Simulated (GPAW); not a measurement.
# The Cu K absorption edge of Al₂Cu with and without a core hole

Al₂Cu (space group I4/mmm, No. 139), a = 4.061 Å and c = 5.702 Å. Nearest to the absorbing atom are eight Al at 2.48 Å. GPAW gave the spectrum, with LDA and dipole transitions into the empty bands. Each line is drawn as a Gaussian of 1.55 eV full width that widens to 3.5 eV at 25 eV.

Both curves are for the same site and scaled to the same mean over the first 20 eV, so a change of the whole doesn't show. Each counts energy from its own Fermi level.

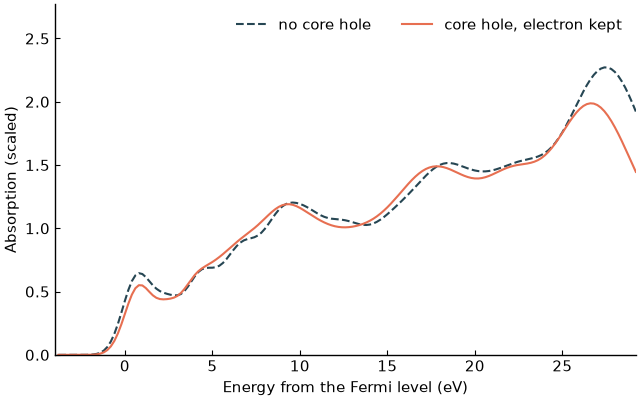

Point by point the curves differ by up to 21 % of the greatest height. With holes 5.7 Å apart the shape may not be converged with the size of the cell. Whether Al₂Cu takes this structure at room conditions isn't tested here.

Unless a measurement is named, the values are calculated.

What the underlying runs cost (GPAW, LDA, Al2Cu, cutoff 430 eV), all on 4 MPI ranks of Intel Xeon Platinum 8488C (Sapphire Rapids), shared host:

| run | atoms | k-mesh | spectrum's k-mesh | empty bands | core hole | wall time |
| --- | --- | --- | --- | --- | --- | --- |
| SCF | 3 | 9×9×9 | – | – | – | 8.7 s |
| core-level spectrum | 3 | 12×12×12 | 9×9×9 | 31 | – | 37 s |
| core-level spectrum | 12 | 5×5×5 | 5×5×5 | 115 | XCH | 64 s |
